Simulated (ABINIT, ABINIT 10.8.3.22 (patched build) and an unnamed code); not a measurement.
# LiBr (Fm-3m): Bethe-Salpeter spectra with ABINIT

Aim: follow the lowest exciton of LiBr (Fm-3m) as the mesh is refined.

Main program and level: ABINIT 10.8.3.22 (patched build) and the unnamed code; PBE and many-body steps on it, plane waves.

**1. The starting structure**

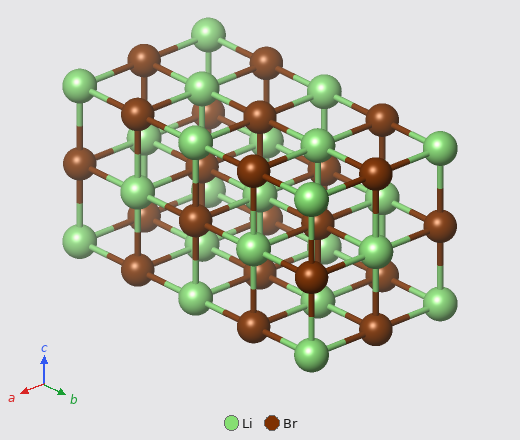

The cell as given, from a free direction (lithium green, bromine brown). 1×2×1 cells are drawn. This picture shows the conventional cell, with its axes. Some periodic images of atoms are drawn too.

The cell and positions come from the Crystallography Open Database and are kept as given unless a step says otherwise.

**2. Empty states on the mesh, 4×4×4 mesh, 46 bands**

This step: ABINIT 10.8.3.22 (patched build); DFT, PBE, plane waves, norm-conserving pseudopotentials.

The sums over transitions need many empty states on a uniform mesh; this step solves for them.

run.abi reads:

```
acell 3*1.0 Angstrom
rprim 
  0.000000000000 2.750650000000 2.750650000000
  2.750650000000 0.000000000000 2.750650000000
  2.750650000000 2.750650000000 0.000000000000
ntypat 2
znucl 3 35
natom 2
typat 1 2
xred 
  0.000000000000 0.000000000000 0.000000000000
  0.500000000000 0.500000000000 0.500000000000
pp_dirpath "pseudos"
pseudos "Li.upf, Br.upf"
ecut 33
ngkpt 4 4 4
nshiftk 1
shiftk 0 0 0
kptopt 1
chksymbreak 0
iscf -2
irdden 1
istwfk *1
nband 46
nbdbuf 4
tolwfr 1e-09
nstep 60
prtvol 0
indata_prefix "in"
outdata_prefix "out"
tmpdata_prefix "tmp"
```

Run with:

```sh
abinit run.abi > log
```

Numbers of over 12 decimals in the logs are rounded to 6 here.

The log of the run:

```text
.Version 10.8.3.22 of ABINIT. v10.8.2 released Aug 2026.

 Symmetries : space group Fm -3 m (#225); Bravais cF (face-center cubic)
[... echo of the input left out ...]
== DATASET  1 ==================================================================
-   mpi_nproc: 1, omp_nthreads: -1 (-1 if OMP is not activated)

--- !DatasetInfo
iteration_state: {dtset: 1, }
dimensions: {natom: 2, nkpt: 8, mband: 46, nsppol: 1, nspinor: 1, nspden: 1, mpw: 2637, }
cutoff_energies: {ecut:  33.0, pawecutdg:  -1.0, }
[...]
1.25034    1.25034    1.25034    1.43374    1.43374    1.43374    1.48205    1.53480
   1.53480    1.70130    1.70130    1.70130    1.73116    1.73116    1.73116    1.73981
   1.81228    1.81228    1.81228    1.84422    1.84422    1.84422
 prteigrs : prtvol=0 or 1, do not print more k-points.

== END DATASET(S) ==============================================================
================================================================================

 -outvars: echo values of variables after computation  --------
            nband          46
             nkpt           8
          spgroup         225
 [... the other variables as echoed above ...]

 Calculation completed.
```

It took 13 s on 1 MPI rank of Arm Neoverse V2, shared host; peak memory 0.07 GiB.

This step gave:

| Quantity | Value |
| --- | --- |
| gap | 4.938 eV |
| k of the valence top | 0, 0, 0 |
| k of the conduction bottom | 0, 0, 0 |
| least direct gap | 4.938 eV |
| k points computed | 8 |
| lowest point of the top converged band, above the valence top | 46.79 eV |

On this mesh the gap is 4.938 eV.

The density comes from a self-consistent run that is not shown.

**3. Screening, 4×4×4 mesh, 42 bands, screening to 119.7 eV**

The RPA dielectric matrix is built and inverted for each q.

This step: RPA screening on PBE, plane waves, norm-conserving pseudopotentials.

run.abi, as its differences from that of step 2:

```diff
@@ -20,10 +20,11 @@
 chksymbreak 0
-iscf -2
-irdden 1
 istwfk *1
-nband 46
-nbdbuf 4
-tolwfr 1e-09
-nstep 60
-prtvol 0
+occopt 1
+irdwfk 1
+optdriver 3
+nband 42
+ecuteps 4.4
+inclvkb 2
+awtr 1
+symchi 1
 indata_prefix "in"
```

Run with:

```sh
abinit run.abi > log
```

The log of the run:

```text
.Version 10.8.3.22 of ABINIT. v10.8.2 released Aug 2026.

 Symmetries : space group Fm -3 m (#225); Bravais cF (face-center cubic)
[... echo of the input left out ...]
== DATASET  1 ==================================================================
-   mpi_nproc: 1, omp_nthreads: -1 (-1 if OMP is not activated)

--- !DatasetInfo
iteration_state: {dtset: 1, }
dimensions: {natom: 2, nkpt: 8, mband: 42, nsppol: 1, nspinor: 1, nspden: 1, mpw: 2637, }
cutoff_energies: {ecut:  33.0, pawecutdg:  -1.0, }
[...]
--------------------------------------------------------------------------------
[... chi0 elements left out ...]
 For q-point:  0.000010 0.000020 0.000030
  dielectric constant =   3.3198
  dielectric constant without local fields =   3.9304

  Average fulfillment of the sum rule on Im[epsilon] for q-point    1 :     67.90  [%]
[... wings left out ...]
  q-point number  2        q = ( 0.250000, 0.000000, 0.000000) [r.l.u.]
--------------------------------------------------------------------------------
[... chi0 elements left out ...]
  Average fulfillment of the sum rule on Im[epsilon] for q-point    2 :     84.05  [%]

 [... 6 further q-points ...]
```

Run time: 8 s. Hardware: 1 MPI rank; peak memory 0.16 GiB.

This step gave:

```yaml
eps_infinity_with_local_fields_on_this_mesh_along_the_program_s_q_direction: 3.320
the_same_without_local_fields: 3.930
plasma_frequency: 18.20 eV
plane_waves_in_the_screening_matrix: 137
```

Local fields lower ε∞ by 16 %. On a Γ-centred mesh this coarse the value itself is usually too large, while a short band sum pulls it down.

**4. Self-energy, 4×4×4 mesh, 42 bands, screening to 119.7 eV**

The self-energy is evaluated for the states that the input lists, and the levels follow from it, in one-shot runs by the linearised quasiparticle equation.

This step: G0W0 on PBE, plane waves, norm-conserving pseudopotentials.

run.abi, as its differences from that of step 3:

```diff
@@ -23,8 +23,15 @@
 irdwfk 1
-optdriver 3
+optdriver 4
 nband 42
+gwcalctyp 0
+ecutsigx 33
+symsigma 1
+nkptgw 1
+kptgw 
+  0.0000000000 0.0000000000 0.0000000000
+bdgw 
+  3 9
 ecuteps 4.4
-inclvkb 2
-awtr 1
-symchi 1
+irdscr 1
+ppmodel 1
 indata_prefix "in"
```

Run with:

```sh
abinit run.abi > log
```

The log of the run:

```text
.Version 10.8.3.22 of ABINIT. v10.8.2 released Aug 2026.

 Symmetries : space group Fm -3 m (#225); Bravais cF (face-center cubic)
[... echo of the input left out ...]
== DATASET  1 ==================================================================
-   mpi_nproc: 1, omp_nthreads: -1 (-1 if OMP is not activated)

--- !DatasetInfo
iteration_state: {dtset: 1, }
dimensions: {natom: 2, nkpt: 8, mband: 42, nsppol: 1, nspinor: 1, nspden: 1, mpw: 2637, }
cutoff_energies: {ecut:  33.0, pawecutdg:  -1.0, }
[...]
7  11.140  -8.410  -3.721  -3.418   0.836  -0.196  -7.348   1.062  12.202
        8  11.140  -8.410  -3.721  -3.418   0.836  -0.196  -7.348   1.062  12.202
        9  11.140  -8.410  -3.721  -3.418   0.836  -0.196  -7.348   1.062  12.202

== END DATASET(S) ==============================================================
================================================================================

 -outvars: echo values of variables after computation  --------
           etotal      0.0000000000E+00
            nband          42
             nkpt           8
          spgroup         225
 [... the other variables as echoed above ...]

 Calculation completed.
```

Wall time 3.4 s (1 MPI rank); peak memory 0.17 GiB.

This step gave:

```
G0W0 gap on the points computed              : 6.896 eV
starting gap on the mesh                     : 4.938 eV
k of the valence top                         : 0, 0, 0
k of the conduction bottom                   : 0, 0, 0
least direct G0W0 gap on the computed points : 6.896 eV
```

The gap on the mesh goes from 4.94 eV to 6.90 eV, a correction of +1.96 eV.

The gap opens by 1.958 eV; the next steps shift the empty bands rigidly by 1.958 eV.

**5. Excitons**

Light makes an electron and a hole together. The Bethe-Salpeter equation adds their screened attraction and their exchange, in a window of bands around the gap.

This step: Bethe-Salpeter equation on PBE with a scissors shift, plane waves, norm-conserving pseudopotentials.

run.abi, as its differences from that of step 4:

```diff
@@ -23,15 +23,17 @@
 irdwfk 1
-optdriver 4
-nband 42
-gwcalctyp 0
-ecutsigx 33
-symsigma 1
-nkptgw 1
-kptgw 
-  0.0000000000 0.0000000000 0.0000000000
-bdgw 
-  3 9
-ecuteps 4.4
+optdriver 99
+bs_calctype 1
+mbpt_sciss 1.958 eV
+bs_loband 3
+nband 9
+bs_exchange_term 1
+bs_coulomb_term 11
+bs_coupling 0
+bs_algorithm 1
+bs_freq_mesh 0 13 0.1 eV
+zcut 0.15 eV
+ecuteps 4
+ecutwfn 16.5
+inclvkb 2
 irdscr 1
-ppmodel 1
 indata_prefix "in"
```

Run with:

```sh
abinit run.abi > log
```

The log of the run:

```text
.Version 10.8.3.22 of ABINIT. v10.8.2 released Aug 2026.

 Symmetries : space group Fm -3 m (#225); Bravais cF (face-center cubic)
[... echo of the input left out ...]
== DATASET  1 ==================================================================
-   mpi_nproc: 1, omp_nthreads: -1 (-1 if OMP is not activated)

--- !DatasetInfo
iteration_state: {dtset: 1, }
dimensions: {natom: 2, nkpt: 8, mband: 9, nsppol: 1, nspinor: 1, nspden: 1, mpw: 934, }
cutoff_energies: {ecut:  16.5, pawecutdg:  -1.0, }
electrons: {nelect:   1.00000000E+01, charge:   0.00000000E+00, occopt:   1.00000000E+00, tsmear:   1.00000000E-02, }

 Exciton: Calculation of dielectric properties by solving the Bethe-Salpeter equation
 in frequency domain and reciprocal space on a transitions basis set.
 Based on a program developed by L. Reining, V. Olevano, F. Sottile,
 S. Albrecht, and G. Onida. Incorporated in ABINIT by M. Giantomassi.

.Using double precision arithmetic ; gwpc =  8

[... cell and pseudopotentials left out ...]
--------------------------------------------------------------------------------

 ==== K-mesh for the wavefunctions ====
 Number of points in the irreducible wedge :     8
[... list of points left out ...]
 Together with 48 symmetry operations and time-reversal symmetry
 yields    64 points in the full Brillouin Zone.

 ==== Q-mesh for the screening function ====
 Number of points in the irreducible wedge :     8
[... list of points left out ...]
 Together with 48 symmetry operations and time-reversal symmetry
 yields    64 points in the full Brillouin Zone.

 vcoul_init : cutoff-mode = AUXILIARY_FUNCTION
 q-points for optical limit:   1
     1)      0.000010    0.000020    0.000030
 setmesh: FFT mesh size selected  =    20x   20x   20
          total number of points  =         8000

 ==== Fundamental parameters for the solution of the Bethe-Salpeter equation: ====
 Algorithm: Direct diagonalization.
 Dimension of the v, W matrices,  npweps  = 113
 Cutoff for the wavefunctions,    npwwfn  = 893
 Number of k-points in the IBZ,   nkibz   = 8
 Highest empty band included,     nband   = 9
 === Spin UP ===
 Number of resonant transitions          768
 Lowest occupied state                   3
 Highest occupied state                  5
 Lowest unoccupied state                 6
 Highest unoccupied state                9
 Minimum frequency [eV]           Emin    =   0.00
 Maximum frequency [eV]           Emax    =  13.00
 Frequency step [eV]              dE      =   0.10
 Lorentzian broadening [eV]       eta     =   0.15
 RPA L0 with KS energies and KS wavefunctions
 Scissors operator energy [eV] =          1.96
 Local fields effects (v term) included
 Excitonic effects (W term) included
 Full W_GG' included
 W is read from an external SCR file
 Resonant-only calculation (Hermitian case)

 Calculating epsilon_Macro(q-->0,w), along the following directions:
 q = (  0.955265  0.000000  0.000000) [r.l.u.]
 q = (  0.000000  0.955265  0.000000) [r.l.u.]
 q = (  0.000000  0.000000  0.955265) [r.l.u.]
 q = (  0.000000  0.827283  0.827283) [r.l.u.]
 q = (  0.827283  0.000000  0.827283) [r.l.u.]
 q = (  0.827283  0.827283  0.000000) [r.l.u.]
 Number of electrons calculated from density =    9.9947; Expected =   10.0000
 average of density, n =  0.035582
 r_s =    1.8861
 omega_plasma =   18.1959 [eV]

. Writing resonant excitonic Hamiltonian on file out_BSR; file size=   0.00 [Gb].
 Direct diagonalization of the resonant excitonic Hamiltonian, Matrix size= 768
. Using LAPACK sequential version.
 Excitonic eigenvalues in eV up to n=   32
   5.95148   5.95648   5.95778   6.74947   6.78310   6.78903   6.91075   6.92211
   6.92272   6.98022   6.98044   7.12562   7.12741   7.18374   7.21197   7.21243
   7.21292   7.21418   7.21651   7.25245   7.25284   7.26517   7.26539   7.26570
   7.27298   7.27707   7.27718   8.11708   8.15119   8.16731   8.21128   8.22398

 First excitonic eigenvalue=    5.95 [eV]
 Last  excitonic eigenvalue=   16.42 [eV]

 GW  direct gap       6.90  0.00 [eV]
 EXC direct gap       5.95  0.00 [eV]
 EXC binding energy   0.94  0.00 [eV]

 Excitonic eigenvalues up to the GW energy gap [eV]
  1 (  5.95  0.00)
  2 (  5.96  0.00)
  3 (  5.96  0.00)
  4 (  6.75  0.00)
  5 (  6.78  0.00)
  6 (  6.79  0.00)

 Macroscopic dielectric function:
 omega [eV] <KS_RPA_nlf>  <GW_RPA_nlf>  <BSE>
   0.0000   3.6408   0.0000   3.1087   0.0000   3.4561   0.0000
   0.1000   3.6413   0.0014   3.1090   0.0007   3.4565   0.0012
   0.2000   3.6427   0.0028   3.1096   0.0014   3.4577   0.0024
   0.3000   3.6451   0.0042   3.1108   0.0020   3.4596   0.0035
   0.4000   3.6484   0.0057   3.1124   0.0027   3.4624   0.0047
   0.5000   3.6526   0.0071   3.1144   0.0034   3.4659   0.0059
   0.6000   3.6578   0.0086   3.1169   0.0041   3.4703   0.0071
   0.7000   3.6640   0.0101   3.1199   0.0048   3.4754   0.0084
   0.8000   3.6712   0.0116   3.1234   0.0055   3.4814   0.0096
   0.9000   3.6795   0.0131   3.1273   0.0062   3.4883   0.0109

 Writing KS-RPA macroscopic dielectric function without local fields to file: out_RPA_NLF_MDF
 Writing GW-RPA macroscopic dielectric function without local fields to file: out_GW_NLF_MDF
 Writing EXC Macroscopic dielectric function to file: out_EXC_MDF

== END DATASET(S) ==============================================================
================================================================================

 -outvars: echo values of variables after computation  --------
           etotal      0.0000000000E+00
            nband           9
             nkpt           8
          spgroup         225
 [... the other variables as echoed above ...]

 Calculation completed.
```

Wall time 22 s (1 MPI rank); peak memory 0.07 GiB.

Numbers from this step:

```yaml
direct_gap_of_the_transition_levels: 6.896 eV
transitions_in_the_window: 768
first_strong_exciton_over_a_fiftieth_of_the_strongest_listed: 5.951 eV
lowest_state: 5.951 eV
binding_of_the_lowest_state_below_the_direct_gap: 0.9445 eV
coulomb_term_of_one_mesh_cell: 0.8886 eV
```

The binding is 1.1 times the screened Coulomb term of one mesh cell (0.89 eV), so it is not shown settled.

The lowest state lies at 5.951 eV, 0.945 eV under the direct gap.

Lines within 3 meV are set at the lowest of them, and the highest group, which the list may cut short, is left out; lines within 3 meV are set at the lowest of them, and the highest group, which the list may cut short, is left out. Exciton lines, with heights relative to the strongest:

```csv
position (eV),lines merged,"oscillator strength, relative"
5.952,1,49
5.957,2,90
6.750,1,100
6.783,1,91
6.789,1,88
6.911,1,0.0
6.922,2,0.3
6.980,2,15
7.126,2,15
```

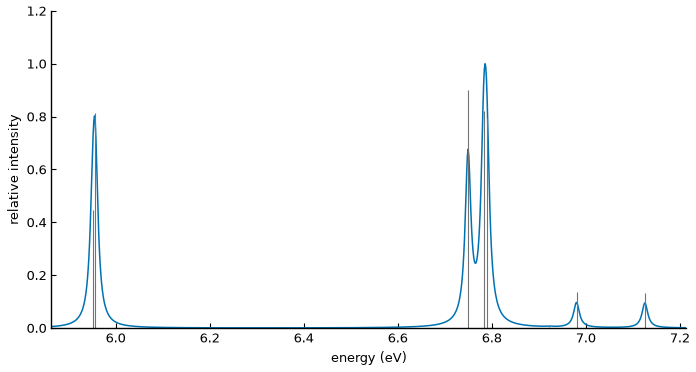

The exciton spectrum, broadened with Lorentzians of width 0.015 eV; bars mark the lines.

The ε₂ has structure finer than the step of the table below, so its rows give means over 1 eV, whole bins alone (the curve runs from 0 to 13 eV). Peaks (eV: height): BSE 6.0: 6.80, 6.8: 13.8, 8.2: 10.0, 9.5: 4.34, 12.4: 7.89; no electron-hole interaction 8.0: 8.32, 9.5: 14.2, 10.3: 5.71, 11.3: 6.99, 12.6: 6.25; Kohn-Sham, no shift 6.1: 8.85, 7.5: 13.4, 8.3: 5.58, 9.3: 6.73, 10.6: 6.38.

Mean over the three Cartesian directions of q; broadening 0.15 eV; transition window only. Limits: finite bands, cutoff and mesh; no spin-orbit coupling; coarse k mesh; exciton not shown settled in the k mesh. ε₂ against photon energy; means over each step:

| photon energy (eV) | BSE | no electron-hole interaction | Kohn-Sham, no shift |
| --- | --- | --- | --- |
| 1 | 0.0124 | 0.00701 | 0.0149 |
| 2 | 0.0281 | 0.0151 | 0.0343 |
| 3 | 0.0537 | 0.0260 | 0.0686 |
| 4 | 0.111 | 0.0432 | 0.176 |
| 5 | 0.378 | 0.0768 | 1.04 |
| 6 | 3.51 | 0.193 | 4.63 |
| 7 | 5.99 | 1.08 | 5.40 |
| 8 | 4.52 | 4.65 | 6.42 |
| 9 | 4.01 | 5.89 | 4.88 |
| 10 | 3.33 | 6.02 | 3.80 |
| 11 | 2.69 | 4.92 | 5.13 |
| 12 | 5.04 | 3.84 | 0.933 |

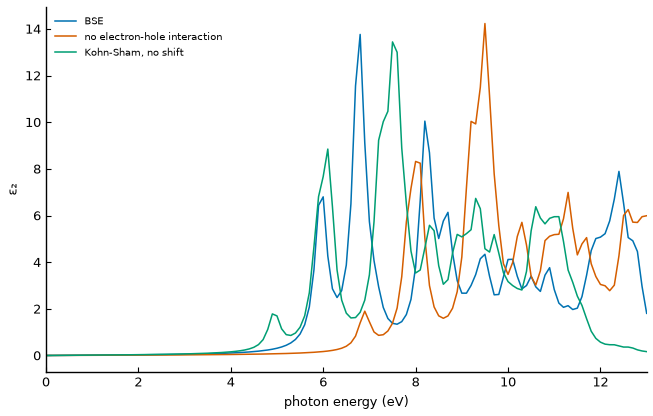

ε₂ against photon energy.

**6. Triplet (no exchange term)**

run.abi, as its differences from that of step 5:

```diff
@@ -27,4 +27,4 @@
 bs_loband 3
-nband 9
-bs_exchange_term 1
+nband 7
+bs_exchange_term 0
 bs_coulomb_term 11
@@ -32,3 +32,3 @@
 bs_algorithm 1
-bs_freq_mesh 0 13 0.1 eV
+bs_freq_mesh 0 11 0.1 eV
 zcut 0.15 eV
```

Run with:

```sh
abinit run.abi > log
```

The log of the run:

```text
.Version 10.8.3.22 of ABINIT. v10.8.2 released Aug 2026.

 Symmetries : space group Fm -3 m (#225); Bravais cF (face-center cubic)
[... echo of the input left out ...]
== DATASET  1 ==================================================================
-   mpi_nproc: 1, omp_nthreads: -1 (-1 if OMP is not activated)

--- !DatasetInfo
iteration_state: {dtset: 1, }
dimensions: {natom: 2, nkpt: 8, mband: 7, nsppol: 1, nspinor: 1, nspden: 1, mpw: 934, }
cutoff_energies: {ecut:  16.5, pawecutdg:  -1.0, }
electrons: {nelect:   1.00000000E+01, charge:   0.00000000E+00, occopt:   1.00000000E+00, tsmear:   1.00000000E-02, }

 Exciton: Calculation of dielectric properties by solving the Bethe-Salpeter equation
 in frequency domain and reciprocal space on a transitions basis set.
 Based on a program developed by L. Reining, V. Olevano, F. Sottile,
 S. Albrecht, and G. Onida. Incorporated in ABINIT by M. Giantomassi.

.Using double precision arithmetic ; gwpc =  8

[... cell and pseudopotentials left out ...]
--------------------------------------------------------------------------------

 ==== K-mesh for the wavefunctions ====
 Number of points in the irreducible wedge :     8
[... list of points left out ...]
 Together with 48 symmetry operations and time-reversal symmetry
 yields    64 points in the full Brillouin Zone.

 ==== Q-mesh for the screening function ====
 Number of points in the irreducible wedge :     8
[... list of points left out ...]
 Together with 48 symmetry operations and time-reversal symmetry
 yields    64 points in the full Brillouin Zone.

 vcoul_init : cutoff-mode = AUXILIARY_FUNCTION
 q-points for optical limit:   1
     1)      0.000010    0.000020    0.000030
 setmesh: FFT mesh size selected  =    20x   20x   20
[...]
average of density, n =  0.035582
 r_s =    1.8861
 omega_plasma =   18.1959 [eV]

. Writing resonant excitonic Hamiltonian on file out_BSR; file size=   0.00 [Gb].
 Direct diagonalization of the resonant excitonic Hamiltonian, Matrix size= 384
. Using LAPACK sequential version.
 Excitonic eigenvalues in eV up to n=   32
   5.92034   5.92638   5.92793   6.70656   6.74233   6.74872   6.91024   6.92793
   6.92914   6.97635   6.97664   7.12431   7.12617   7.18128   7.20791   7.20885
   7.21796   7.21885   7.21949   7.25341   7.25406   7.26469   7.26483   7.26515
   7.27318   7.27880   7.27925   8.06930   8.10879   8.11487   8.15649   8.18309

 First excitonic eigenvalue=    5.92 [eV]
 Last  excitonic eigenvalue=   12.18 [eV]

 GW  direct gap       6.90  0.00 [eV]
 EXC direct gap       5.92  0.00 [eV]
 EXC binding energy   0.98  0.00 [eV]

 Excitonic eigenvalues up to the GW energy gap [eV]
  1 (  5.92  0.00)
  2 (  5.93  0.00)
  3 (  5.93  0.00)
  4 (  6.71  0.00)
  5 (  6.74  0.00)
  6 (  6.75  0.00)

 Macroscopic dielectric function:
 omega [eV] <KS_RPA_nlf>  <GW_RPA_nlf>  <BSE>
   0.0000   3.1378   0.0000   2.6860   0.0000   3.0943   0.0000
   0.1000   3.1383   0.0013   2.6862   0.0006   3.0946   0.0012
   0.2000   3.1395   0.0025   2.6868   0.0012   3.0958   0.0023
[...]
0.8000   3.1652   0.0104   2.6988   0.0048   3.1195   0.0096
   0.9000   3.1725   0.0118   2.7022   0.0055   3.1264   0.0109

 Writing KS-RPA macroscopic dielectric function without local fields to file: out_RPA_NLF_MDF
 Writing GW-RPA macroscopic dielectric function without local fields to file: out_GW_NLF_MDF
 Writing EXC Macroscopic dielectric function to file: out_EXC_MDF

== END DATASET(S) ==============================================================
================================================================================

 -outvars: echo values of variables after computation  --------
           etotal      0.0000000000E+00
            nband           7
             nkpt           8
          spgroup         225
 [... the other variables as echoed above ...]

 Calculation completed.
```

Run time: 6.5 s. Hardware: 1 MPI rank; peak memory 0.07 GiB.

The lowest triplet lies at 5.920 eV; without spin-orbit coupling triplets are dark, so no spectrum is read.

[end of part 1 of 3]

[Paths, hosts, dates, memory and timing lines, banners, echoed tables and standing remarks are left out of the program output.]

[Logs are printed without paths, hosts, clocks, repeated set-up lines and the standing remarks that a program may print on its own settings, such as how far it seeks lower states.]

[Runs of the session that timed out or met a known fault of the program may be left out.]

[Hosts, paths, dates, database ids (printed as entryN), source tags and the programs' standing remarks are cut or masked in the printed files.]

[G0W0 gaps are taken among the corrected bands and points alone; a level outside them can change the order at an edge.]

[Where the unnamed code stands beside ABINIT at settings called matched, ABINIT's density can come from a denser mesh and the files from another edition; pairs whose starting gaps differed by over 0.03 eV were left out, so agreement reads better than it is.]
